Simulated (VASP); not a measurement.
# Atoms in YCo₂Ge₂

YCo₂Ge₂, tetragonal, space group I4/mmm (No. 139), a = 3.868 Å and c = 9.940 Å. Cell and atoms were relaxed with LDA in VASP.

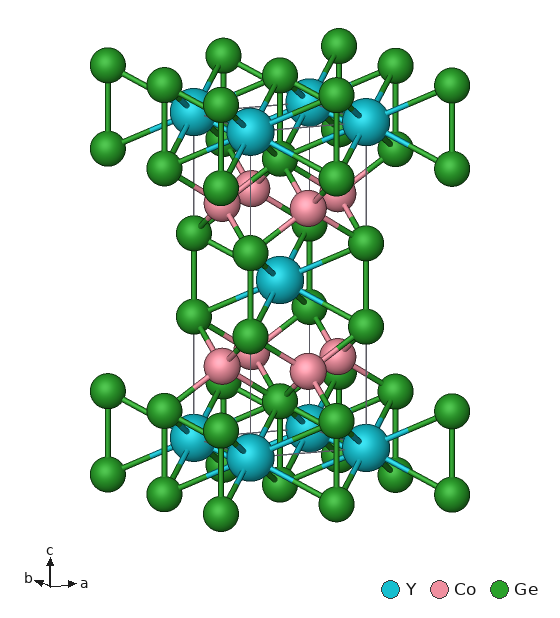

Atoms beyond the cell are drawn where they complete the neighbours of those inside.

**How many Ge atoms surround each Y, and how far away?** Eight Ge, 3.02 Å away.

**How many Ge atoms surround each Co, and how are they arranged?** Four Ge, at the corners of a tetrahedron, 2.28 Å away.

**And seen from Ge: to which atoms is it bound?** To four Co, one Ge and four Y.

Run time: 2.2 min on 8 MPI ranks of Intel Xeon 6975P-C (Granite Rapids), shared host (VASP, cell relaxation, LDA, spin-polarised, YCo2Ge2, 5 atoms, k-mesh 7×7×7, cutoff 520 eV).
